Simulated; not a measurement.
**Geometry relaxation of W**

System: W (Im-3m, 1 atom in the cell).
Method: DFT PBE, scalar-relativistic, plane waves, PAW, no spin polarisation.

The structure derives from an entry of the Crystallography Open Database. It belongs to a series of runs on one base structure; here: cell and atoms relaxed tightly for response.

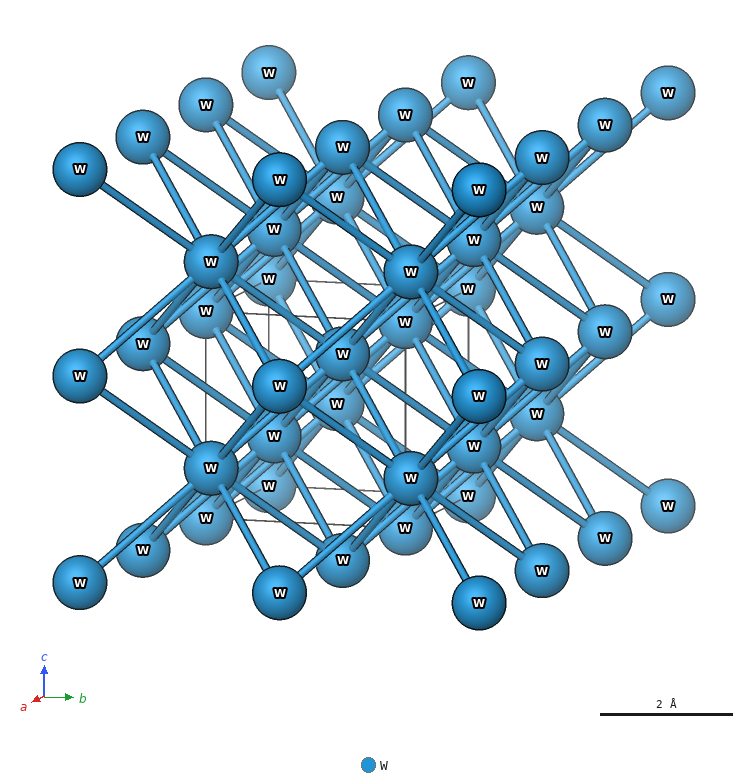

Figure 1. The structure as given in the input (ball-and-stick view of the cell 2 times as large as that of the calculation, set on its symmetry axes, repeated 3 × 2 × 2, seen slightly off an axis).

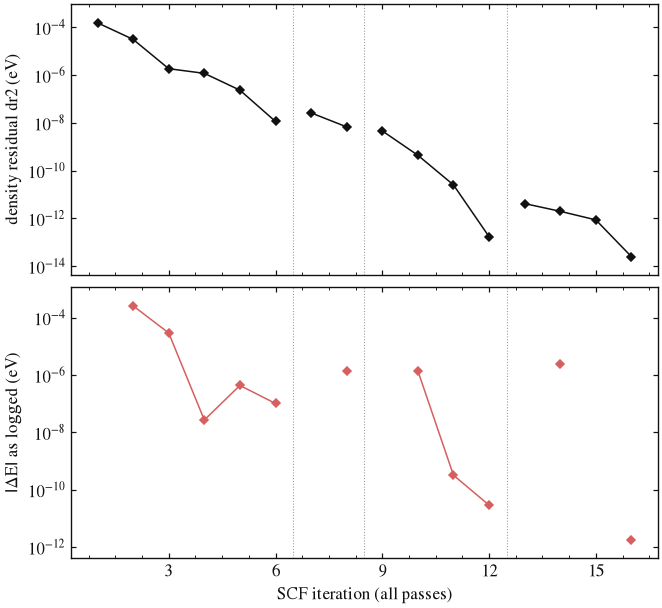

Figure 2. Convergence of the self-consistent field: density residual dr2 and size of the energy change against the SCF iteration. The dotted lines part the SCF passes of the relaxation: geometry steps, rejected trials and re-solves on a re-selected basis. The passes take 6, 2, 4 and 4 iterations.

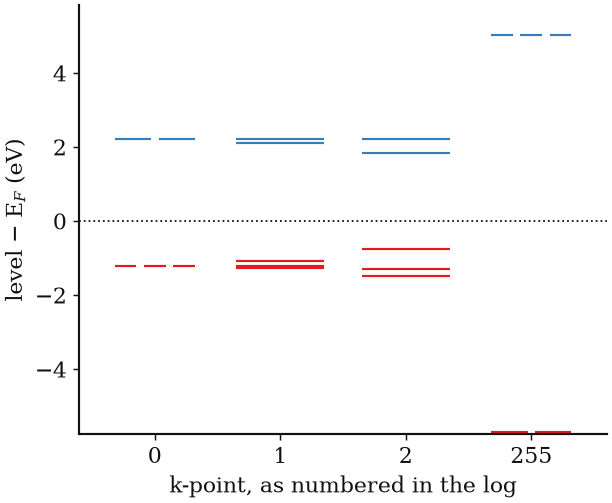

Figure 3. Kohn–Sham levels near the Fermi level (dotted) at the few k-points that the log prints; levels within 0.02 eV of each other stand side by side. The system is metallic on the full mesh.

The input that produced these results follows, with the program's output.

Input:
```yaml
crystal:
  lattice:
    - [-1.5917776929, 1.5917776929, 1.5917776929]
    - [1.5917776929, -1.5917776929, 1.5917776929]
    - [1.5917776929, 1.5917776929, -1.5917776929]
  atoms:
    - { symbol: W, position: [0.0, 0.0, 0.0] }
basis:
  ecutwfc: 420
kpoints:
  mp_grid: { grid: [20, 20, 20] }
hamiltonian:
  xc: pbe
scf:
  occupations: { method: fermi_dirac, width: 0.15 }
output:
  forces: true
  stress: true
  eigenvalues: true
relax:
  adjacent_minimum: "off"
  f_tol: 0.001
  max_steps: 60
  cell: { stress_tol: 0.01 }
```

Launched with:
```bash
dft run input.yaml --threads 1 --pin off --max-ram 3072MiB --backend cpu --events-out ev --progress --plain --runs-dir out
```

Log:
```
Engine: dft, x86_64-unknown-linux-gnu
Pseudopotentials: kind: paw
Pseudopotential: W, paw, valence charge 14, recommended cutoff 420 eV (normal), W.paw
Functional definition: PBE
  parameter kappa = 0.804
  parameter beta = 0.06672455060314922
  exchange = pbe_x(kappa = kappa, mu = beta*pi^2/3)
  correlation = pbe_c(beta = beta)
Crystal: 1 atoms, lattice volume = 16.133 Å³
Basis set: ecut = 420 eV, 321 PW (Γ), exchange–correlation on 40×40×40 points (8 copies of the dense FFT grid, shifted against one another)
Bands: 11, of which v1, the nominal top of the filled ones, is band 7 counted from 1 (6 counted from 0)
Symmetry: 48 space group operations
Space group: Im-3m (ITA 229), of the structure as read, at distance tolerance 2.5e-5 Å
k-points: 256 of 8000
Non-local potential: W, projectors of the file, l = 0: 3, l = 1: 2, l = 2: 2, l = 3: 1
PAW form: soft (Blöchl's): semilocal exchange-correlation on the pseudo side does not see the compensation charge
PAW one-centre angular grid: W, 590 points (default); XC on 64 Gauss nodes
Initial density: superposition of atomic densities (neutral atoms: chi_scale 0, normalization atom), corrected by the library's trained network
Initial wavefunctions: pseudopotential atomic-orbital guess
Functional: x = pbe(κ = 0.804, μ = 0.2195149727645171), c = pbe(β = 0.06672455060314922)
SCF iter   1: F=—  HF=-10384.842123 eV  |F-HF|=—  |Δ(HF+E_count)|=         —  Δρ=1.57e-3  dr2=1.55e-4  ethr=1.77e-3  ⟨swp⟩=5.0  Hψ=14813  notcnv=0
preconditioner: auto → none  [metal: Δε(μ)=0.105 eV  Ē_g=8.890 eV  σ=0.150 eV  W_gap=0.17  n_scr=0 (ndim 8)  ℏωp=22.6 eV  f_vac=0.000  D(μ)=0.43/eV (n_scr^D=0)]
SCF iter   2: F=—  HF=-10384.841863 eV  |F-HF|=—  |Δ(HF+E_count)|=   2.60e-4  Δρ=7.81e-4  dr2=3.14e-5  ethr=1.11e-6  ⟨swp⟩=2.4  Hψ=6520  notcnv=0
SCF iter   3: F=—  HF=-10384.841892 eV  |F-HF|=—  |Δ(HF+E_count)|=   2.94e-5  Δρ=1.30e-4  dr2=1.86e-6  ethr=2.24e-7  ⟨swp⟩=2.0  Hψ=4288  notcnv=0
SCF iter   4: F=—  HF=-10384.841892 eV  |F-HF|=—  |Δ(HF+E_count)|=   2.71e-8  Δρ=9.62e-5  dr2=1.19e-6  ethr=1.33e-8  ⟨swp⟩=2.0  Hψ=4642  notcnv=0
SCF iter   5: F=—  HF=-10384.841892 eV  |F-HF|=—  |Δ(HF+E_count)|=   4.35e-7  Δρ=4.27e-5  dr2=2.35e-7  ethr=8.48e-9  ⟨swp⟩=2.0  Hψ=4197  notcnv=0
SCF iter   6: F=-10384.841892 eV  HF=-10384.841892 eV  |F-HF|=9.39e-9  |Δ(HF+E_count)|=   1.02e-7  Δρ=9.40e-6  dr2=1.15e-8  ethr=7.14e-10  ⟨swp⟩=5.3  Hψ=12769  notcnv=0
SCF 1 converged in 6 iterations: F = -10384.841892 eV  dr2 = 1.15e-8
  greatest PAW one-centre occupation: 1.000 electrons in one spin orbital (limit 2), on the W atom at site 0 (counted from 0), in its partial waves of l = 0
relax step   1: F+E_penalty+E_count = -10384.84189155 eV  Δ(F+E_penalty+E_count) = +0.000e0 eV  max|allowed force component| = 0.000e0 eV/Å  Δτ_max = 0.0000 Å  P = +0.063 GPa  Ω = 16.133 Å³  (6 SCF iters, dr2 threshold 1.00e-7 eV, accepted)
Crystal: 1 atoms, lattice volume = 16.146 Å³
Initial density: handed on by an earlier stage of this run
Initial wavefunctions: those handed on with the density
iter 1 solved again at ethr=4.52e-10 eV; its pass at ethr=3.10e-3 eV (dr2=6.33e-8 eV) is discarded
SCF iter   1: F=—  HF=-10384.841882 eV  |F-HF|=—  |Δ(HF+E_count)|=         —  Δρ=2.65e-5  dr2=2.63e-8  ethr=4.52e-10  ⟨swp⟩=2.4  Hψ=18628  notcnv=0
preconditioner: auto → none  [metal: Δε(μ)=0.110 eV  Ē_g=8.886 eV  σ=0.150 eV  W_gap=0.18  n_scr=0 (ndim 8)  ℏωp=22.6 eV  f_vac=0.000  D(μ)=0.43/eV (n_scr^D=0)]
SCF iter   2: F=-10384.841881 eV  HF=-10384.841881 eV  |F-HF|=8.77e-9  |Δ(HF+E_count)|=   1.39e-6  Δρ=1.39e-5  dr2=6.80e-9  ethr=6.99e-11  ⟨swp⟩=3.0  Hψ=9748  notcnv=0
SCF 2 converged in 2 iterations: F = -10384.841881 eV  dr2 = 6.80e-9
relax step   2: F+E_penalty+E_count = -10384.84188108 eV  Δ(F+E_penalty+E_count) = +1.047e-5 eV  max|allowed force component| = 0.000e0 eV/Å  Δτ_max = 0.0000 Å  P = -0.178 GPa  Ω = 16.146 Å³  energy of the carried Pulay correction = -5.900e-6 eV  (2 SCF iters, dr2 threshold 9.79e-9 eV, rejected (line search))
Crystal: 1 atoms, lattice volume = 16.136 Å³
iter 1 solved again at ethr=3.46e-10 eV; its pass at ethr=3.10e-3 eV (dr2=4.85e-8 eV) is discarded
SCF iter   1: F=—  HF=-10384.841892 eV  |F-HF|=—  |Δ(HF+E_count)|=         —  Δρ=7.99e-6  dr2=4.63e-9  ethr=3.46e-10  ⟨swp⟩=2.2  Hψ=18541  notcnv=0
preconditioner: auto → none  [metal: Δε(μ)=0.108 eV  Ē_g=8.891 eV  σ=0.150 eV  W_gap=0.17  n_scr=0 (ndim 8)  ℏωp=22.6 eV  f_vac=0.000  D(μ)=0.43/eV (n_scr^D=0)]
SCF iter   2: F=—  HF=-10384.841891 eV  |F-HF|=—  |Δ(HF+E_count)|=   1.40e-6  Δρ=3.16e-6  dr2=4.42e-10  ethr=3.30e-11  ⟨swp⟩=2.1  Hψ=4294  notcnv=0
SCF iter   3: F=—  HF=-10384.841891 eV  |F-HF|=—  |Δ(HF+E_count)|=  3.22e-10  Δρ=8.04e-7  dr2=2.54e-11  ethr=3.16e-12  ⟨swp⟩=2.0  Hψ=3077  notcnv=0
SCF iter   4: F=-10384.841891 eV  HF=-10384.841891 eV  |F-HF|=0.00e0  |Δ(HF+E_count)|=  2.91e-11  Δρ=6.31e-8  dr2=1.73e-13  ethr=1.00e-12  ⟨swp⟩=3.9  Hψ=11341  notcnv=0
SCF 3 converged in 4 iterations: F = -10384.841891 eV  dr2 = 1.73e-13
relax step   3: F+E_penalty+E_count = -10384.84189068 eV  Δ(F+E_penalty+E_count) = +8.692e-7 eV  max|allowed force component| = 0.000e0 eV/Å  Δτ_max = 0.0000 Å  P = +0.000 GPa  Ω = 16.136 Å³  energy of the carried Pulay correction = -1.538e-6 eV  (4 SCF iters, accepted)
Initial wavefunctions: pseudopotential atomic-orbital guess (no wavefunctions were taken with the density)
iter 1 solved again at ethr=3.40e-8 eV; its pass at ethr=3.10e-3 eV (dr2=4.77e-6 eV) is discarded
SCF iter   1: F=—  HF=-10384.841893 eV  |F-HF|=—  |Δ(HF+E_count)|=         —  Δρ=2.82e-7  dr2=4.19e-12  ethr=3.40e-8  ⟨swp⟩=2.9  Hψ=23026  notcnv=0
eigensolver tolerance schedule: the retry pair's looser diagonalisation over-reported the residual by 1136250.56 of it (diagonalisation noise at an unbounded share of the residual, at the tolerance the schedule requests for it); recorded, not acted on — ethr = c·dr2/N_el stays at c = 1.0e-1
SCF iter   2: F=—  HF=-10384.841891 eV  |F-HF|=—  |Δ(HF+E_count)|=   2.42e-6  Δρ=1.96e-7  dr2=1.99e-12  ethr=3.00e-14 (applied; sched 1.00e-12)  ⟨swp⟩=4.1  Hψ=7114  notcnv=0
SCF iter   3: F=—  HF=-10384.841891 eV  |F-HF|=—  |Δ(HF+E_count)|=    0.00e0  Δρ=1.31e-7  dr2=8.72e-13  ethr=1.42e-14 (applied; sched 1.00e-12)  ⟨swp⟩=1.0  Hψ=2816  notcnv=0
SCF iter   4: F=-10384.841891 eV  HF=-10384.841891 eV  |F-HF|=5.46e-12  |Δ(HF+E_count)|=  1.82e-12  Δρ=2.23e-8  dr2=2.52e-14  ethr=1.00e-12  ⟨swp⟩=4.4  Hψ=9542  notcnv=0
SCF 4 converged in 4 iterations: F = -10384.841891 eV  dr2 = 2.52e-14
relax step   4: F+E_penalty+E_count = -10384.84189068 eV  Δ(F+E_penalty+E_count) = -5.457e-12 eV  max|allowed force component| = 0.000e0 eV/Å  Δτ_max = 0.0000 Å  P = +0.000 GPa  Ω = 16.136 Å³  stress off target by 4.55e-4 GPa  SCF on the basis re-selected at this cell (its energy is not comparable with the rows above)  (4 SCF iters)
basis re-selected at this cell: Δ(F+E_penalty+E_count) = -5.457e-12 eV, ΔP = -0.000 GPa vs the last step (what re-selecting the basis moved, of the pressure what is left beyond the Pulay correction that the steps carried, after the strain that the cell walked since its last selection, with what the two solves' SCF thresholds leave and, on support functions, any second-order correction that the steps lacked; it is no measure of the basis error at this ecutwfc). This SCF's stress stands 4.55e-4 GPa from its target on what of the cell is left free (relax.cell.stress_tol is 1.00e-2 GPa) and its largest allowed force component is 0.00e0 eV/Å (relax.f_tol is 1.00e-3 eV/Å): within both
SCF converged after 4 iterations
Free energy (F): -10384.841891 eV
Harris-Foulkes:  -10384.841891 eV  (|F-HF|=5.46e-12)
Internal energy: -10384.808575 eV  (E = F + TS)
E sigma→0 (E₀):  -10384.825233 eV
Entropy (-TS):   -0.033315 eV (-33.315 meV/atom)
Fermi energy:    22.164324 eV
--- Per-component energies (eV) ---
  E_band       = -87.475233
  E_kinetic    = 449.501286
  E_local      = -610.913581  (includes V_loc(G=0)·N_el)
  E_nonlocal   = 0.282042
  E_hartree    = 218.579117
  E_xc         = -266.826816
  E_vxc        = -238.639191  (∫ρ·V_xc dr)
  E_paw        = -8562.389638  (= ΣΔE_a)
  E_vpaw       = -124.863962  (= ΣTr[D̂ρ^β])
  E_aug_tail   = -0.000063  (compensation charges beyond the density's cutoff)
  E_ewald      = -1613.040922
  E_smearing   = -0.033315  (= −TS)
  E_closure    = 0.000000  (closes the sum)
  Σ components = -10384.841891   (vs F -10384.841891, Δ=0.00e0)
--- Forces (eV/Å), atoms counted from 1 ---
  atom   1  W      0.00000000     0.00000000     0.00000000
  max |Σ_I F_I| component: 3.60e-32 eV/Å
--- Stress (GPa, compression-positive) ---
        0.000455       0.000000       0.000000
        0.000000       0.000455       0.000000
        0.000000      -0.000000       0.000455
  P = ⅓ Tr σ = 0.0005 GPa (0.005 kbar)
--- Band table (eV; the first three rows and the last of 256) ---
  k-point 0: bands = ["-51.9555", "-15.5815", "-15.5815", "-15.5815", "12.6400", "20.9632", "20.9632", "20.9632", "24.3817", "24.3817", "36.6411"]
  k-point 1: bands = ["-51.9525", "-15.6137", "-15.5916", "-15.5817", "12.7591", "20.8910", "20.9481", "21.0779", "24.2643", "24.3828", "36.7424"]
  k-point 2: bands = ["-51.9437", "-15.7064", "-15.6208", "-15.5821", "13.1061", "20.6883", "20.8849", "21.4192", "23.9945", "24.3908", "37.0061"]
  k-point 255: bands = ["-51.7377", "-16.4367", "-16.4367", "-16.4367", "16.4749", "16.4749", "27.2045", "27.2045", "27.2045", "30.2751", "30.2751"]
--- Relaxed structure (3 steps of the walk, 2 accepted, 1 SCFs on fresh bases) ---
  F+E_penalty+E_count = -10384.84189068 eV   max|allowed force component| = 0.000e0 eV/Å   (the final SCF, on the basis selected at the relaxed cell)
  cell:  # Å, volume = 16.1360 Å³
    - [-1.5918876375568476, 1.5918876375568476, 1.5918876375568476]
    - [1.5918876375568476, -1.5918876375568476, 1.5918876375568476]
    - [1.5918876375568476, 1.5918876375568476, -1.5918876375568476]
  atoms:
    - { symbol: W, position: [0.0, 0.0, 0.0] }
```

Trajectory as extended XYZ (Å, eV, eV/Å), 4 frames, from step=1 to step=4:
```
1
Lattice="-1.5918 1.5918 1.5918 1.5918 -1.5918 1.5918 1.5918 1.5918 -1.5918" Properties=species:S:1:pos:R:3:forces:R:3 step=1 energy=-10384.84189 pressure_GPa=0.06
W     0.0000    0.0000    0.0000    0.0000   0.0000   0.0000
1
Lattice="-1.5922 1.5922 1.5922 1.5922 -1.5922 1.5922 1.5922 1.5922 -1.5922" Properties=species:S:1:pos:R:3:forces:R:3 step=2 energy=-10384.84188 pressure_GPa=-0.18 accepted=F
W     0.0000    0.0000    0.0000    0.0000   0.0000   0.0000
1
Lattice="-1.5919 1.5919 1.5919 1.5919 -1.5919 1.5919 1.5919 1.5919 -1.5919" Properties=species:S:1:pos:R:3:forces:R:3 step=3 energy=-10384.84189 pressure_GPa=0.00
W     0.0000    0.0000    0.0000    0.0000   0.0000   0.0000
1
Lattice="-1.5919 1.5919 1.5919 1.5919 -1.5919 1.5919 1.5919 1.5919 -1.5919" Properties=species:S:1:pos:R:3:forces:R:3 step=4 energy=-10384.84189 pressure_GPa=0.00
W     0.0000    0.0000    0.0000    0.0000   0.0000   0.0000
```

Summary:

```tsv
quantity	value
outcome	converged
space group (tolerance 0.01 Å)	Im-3m (229)
electrons treated	14
free energy	−10384.8419 eV
Fermi energy	22.164 eV
gap on the k-point mesh	none (metallic)
pressure	0.00 GPa
final volume	16.14 Å³
largest force (length of the vector) at the end	under 0.001 eV/Å
final cell	a = 2.757 Å, b = 2.757 Å, c = 2.757 Å, α = 109.47°, β = 109.47°, γ = 109.47°
hardware	1 thread of AMD EPYC (Zen 3), 189 GiB of memory available, shared host
wall time	14 s
peak memory	0.37 GiB
```

Remarks:

Results for this metal are sensitive to the k-point mesh. Spin–orbit coupling is left out, which matters for W.
